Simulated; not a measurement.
**AlBH₂+ (doublet): the correlation ladder, def2-QZVPP**

How much of the correlation energy of AlBH₂+ (doublet) does each wave-function method recover here?

Method: def2-QZVPP, core rule «outside noble gas», up to 6 orbitals frozen; program: unnamed code, Gaussian basis.

To be run: UHF; ROHF; CCSD(T) on UHF.

2 further runs of the same task are left out: 2 set aside as unsound or not needed.

## Step 1: The system

The geometry is a PBE0/def2-TZVP stationary point (not a proven minimum) of the parent state, kept for this charge and spin.

4 atoms, charge 1, spin multiplicity 2.

Atoms are counted from 1 here; the program's logs count them from 0.

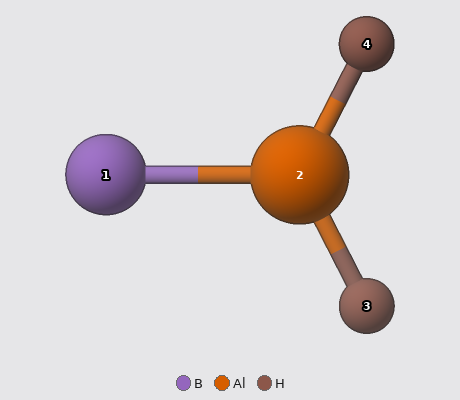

The geometry (boron purple, aluminium orange, hydrogen brown); atoms are numbered from 1 in the order of the file.

In the tables R marks a restricted open-shell determinant and U an unrestricted one; energies count from the table's Hartree-Fock row.

## Step 2: UHF

in.yaml reads:

```yaml
crystal:
  periodic: [false, false, false]
  atoms:
    - {symbol: B, position_ang: [0.000000, 0.000000, 1.551119]}
    - {symbol: Al, position_ang: [0.000000, 0.000000, -0.528209]}
    - {symbol: H, position_ang: [0.000000, -1.411327, -1.248716]}
    - {symbol: H, position_ang: [0.000000, 1.411327, -1.248716]}
basis:
  gaussian: {orbitals: "def2-QZVPP.json"}
total_charge: 1
magnetization: {spin_polarized: true, initial_magnetization: 1}
hamiltonian: {xc: hf}
output: {orbitals: {seedname: orbitals}}
```

Run with:

```bash
> dft run in.yaml --threads 1 --pin off --events-out ev --progress --plain --max-ram 2393MiB
```

Output:

```text
Functional definition: HF
  name "HF"
  cite "Fock, Z. Phys. 61, 126 (1930) doi:10.1007/BF01340294"
  parent pbe
  exchange = exact_x
  correlation = 0
826 factors; their error is unknown
mean field evaluation 1: about -7273.7626 eV, gradient 9.2e0 eV
mean field evaluation 2: about -7274.9262 eV, gradient 3.7e0 eV
mean field evaluation 4: about -7275.2259 eV, gradient 6.5e-1 eV
mean field evaluation 8: about -7275.2399 eV, gradient 4.3e-2 eV
mean field evaluation 16: about -7275.2733 eV, gradient 1.9e-5 eV
mean field evaluation 32: about -7274.1875 eV, gradient 5.7e-1 eV
mean field evaluation 64: about -7269.1851 eV, gradient 9.8e0 eV
mean field -7275.27331537 eV, -267.3613629825 hartree, gradient 2.3e-5 eV, S^2 0.757701; 2 other end points of the search recorded, 0 dependent functions left out
reference -7275.27331537 eV, -267.3613629825 hartree; 10, 9 occupied and 177, 178 virtual orbitals, 826 factors
Total energy: -7275.27331537 eV, -267.3613629825 hartree
```

It took 9.5 s on 1 thread of Arm Neoverse V2, shared host; peak memory 0.36 GiB.

From the report: ⟨S²⟩ of the determinant 0.758 (pure doublet: 0.75).

## Step 3: ROHF

Changes to in.yaml since step 2:

```diff
@@ -10,3 +10,3 @@
 total_charge: 1
-magnetization: {spin_polarized: true, initial_magnetization: 1}
+magnetization: {spin_polarized: false, initial_magnetization: 1}
 hamiltonian: {xc: hf}
```

Same command.

Output:

```text
Functional definition: HF
  name "HF"
  cite "Fock, Z. Phys. 61, 126 (1930) doi:10.1007/BF01340294"
  parent pbe
  exchange = exact_x
  correlation = 0
826 factors; their error is unknown
mean field evaluation 1: about -7273.7832 eV, gradient 1.0e1 eV
mean field evaluation 2: about -7274.9154 eV, gradient 3.8e0 eV
mean field evaluation 4: about -7275.1647 eV, gradient 6.2e-1 eV
mean field evaluation 8: about -7275.2071 eV, gradient 5.5e-1 eV
mean field evaluation 16: about -7275.2072 eV, gradient 6.3e-6 eV
mean field evaluation 32: about -7273.9638 eV, gradient 6.9e-1 eV
mean field -7275.20717177 eV, -267.3589322501 hartree, gradient 1.5e-5 eV, S^2 0.750000; 0 other end points of the search recorded, 0 dependent functions left out
reference -7275.20717177 eV, -267.3589322501 hartree; 10, 9 occupied and 177, 178 virtual orbitals, 826 factors
Total energy: -7275.20717177 eV, -267.3589322501 hartree
```

It took 4.6 s on 1 thread of Arm Neoverse V2, shared host; peak memory 0.36 GiB.

## Step 4: CCSD(T) on UHF

Changes to in.yaml since step 3:

```diff
@@ -10,4 +10,3 @@
 total_charge: 1
-magnetization: {spin_polarized: false, initial_magnetization: 1}
-hamiltonian: {xc: hf}
-output: {orbitals: {seedname: orbitals}}
+magnetization: {spin_polarized: true, initial_magnetization: 1}
+correlation: {method: ccsd_t, electrons: outside_noble_gas}
```

Run with:

```bash
> dft run in.yaml --threads 4 --pin off --events-out ev --progress --plain --max-ram 9574MiB
```

Output, shortened:

```text
Functional definition: HF
  name "HF"
  cite "Fock, Z. Phys. 61, 126 (1930) doi:10.1007/BF01340294"
  parent pbe
[...]
1094 factors; integrals over basis functions are off by at most 9.2e-4 eV
[...]
mean field -7275.27352337 eV, -267.3613706265 hartree, gradient 2.3e-6 eV, S^2 0.757701; 12 other end points of the search recorded, 0 dependent functions left out
determinant -7275.27352337 eV, -267.3613706265 hartree, with singles and doubles -7279.50452980 eV, -267.5168572449 hartree
determinant -7274.13171848 eV, -267.3194100706 hartree, with singles and doubles -7278.43991195 eV, -267.4777332604 hartree
determinant -7273.77187803 eV, -267.3061861780 hartree, with singles and doubles -7278.00453471 eV, -267.4617334418 hartree
determinant -7272.22998527 eV, -267.2495226641 hartree, with singles and doubles -7276.03642990 eV, -267.3894069241 hartree
determinant -7271.87004704 eV, -267.2362951781 hartree, with singles and doubles -7275.81637538 eV, -267.3813200698 hartree
determinant -7271.68162245 eV, -267.2293707022 hartree, with singles and doubles -7275.73991964 eV, -267.3785103729 hartree
determinant -7271.09418826 eV, -267.2077828937 hartree, with singles and doubles -7275.11624350 eV, -267.3555906977 hartree
6 core orbitals not correlated: weight in the atoms' cores, before any rotation towards them, 1.000 or more for the frozen orbitals, at most 0.000 for the correlated occupied ones
reference -7275.27352337 eV, -267.3613706265 hartree; 4, 3 occupied and 177, 178 virtual orbitals, 1094 factors
second order -3.15281612 eV of doubles, -0.00000000 eV of singles
cycle   1  -4.00472384 eV  change   -3.1e-1 eV  update   2.6e-2
[...]
cycle  10  -4.02760716 eV  change   -7.3e-7 eV  update   8.3e-6
perturbative correction -0.09750659 eV, -0.0035833010 hartree
Total energy: -7279.39863712 eV, -267.5129657606 hartree
```

Run time: 22 s. Hardware: 4 threads of Arm Neoverse V2, shared host; peak memory 2.8 GiB.

From the report: ⟨S²⟩ of the determinant 0.758 (pure doublet: 0.75); correlation -4.1251 eV; T1 0.023; largest double amplitude 0.08.

## Step 5: The ladder

No level here is safe as a reference; UCCSD(T) serves as a yardstick only. Rows without a time come out of other runs: HF, MP2 and CCSD of CCSD(T), CCSDT of CCSDT(Q).

```tsv
method	energy from the lowest ROHF (meV)	from UCCSD(T) (meV)	time
ROHF	0.0	+4191.5	
UHF	-66.4	+4125.1	
UMP2	-3219.2	+972.3	
UCCSD	-4094.0	+97.5	
UCCSD(T)	-4191.5	0	22 s
```

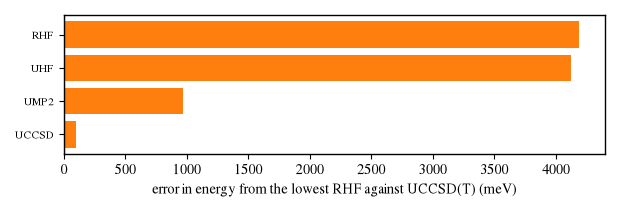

How far each level lands from UCCSD(T).

## Step 6: Outcome

| quantity | value |
| --- | --- |
| UCCSD(T) from the ROHF energy | -4.1915 eV |
| UMP2 from UCCSD(T) | +972.3 meV |
